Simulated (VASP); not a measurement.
# Electronic density of states of SrO

SrO (space group Fm3̄m, No. 225), with a = 5.205 Å. Calculated in VASP with the PBE functional (11 × 11 × 11 k-points). The cell was relaxed with PBE. Zero is the top of the valence band.

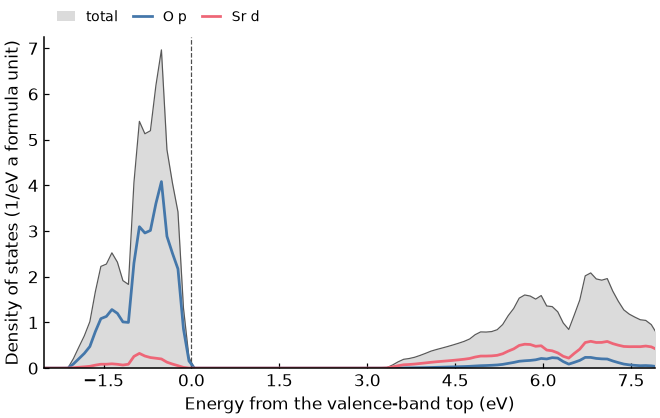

Between 0 and 3.32 eV the mesh has no states: that is the gap. A run along a band path gives 3.28 eV. From about −2.0 eV up to zero the filled states follow one another without a break and hold 6 electrons a formula unit; taken together they are mostly O p (about 55 %). The run's other 10 electrons a formula unit lie deeper. Gaps from PBE tend to fall short of measured ones. Shares are parts of the total, and like the curves by orbital they count only what lies inside spheres round the atoms.

Run time: 19 s on 2 MPI ranks of AMD EPYC 7R43 (Zen 3), shared host (VASP, SCF and DOS, PBE, SrO, 2 atoms, k-mesh 11×11×11, cutoff 520 eV).
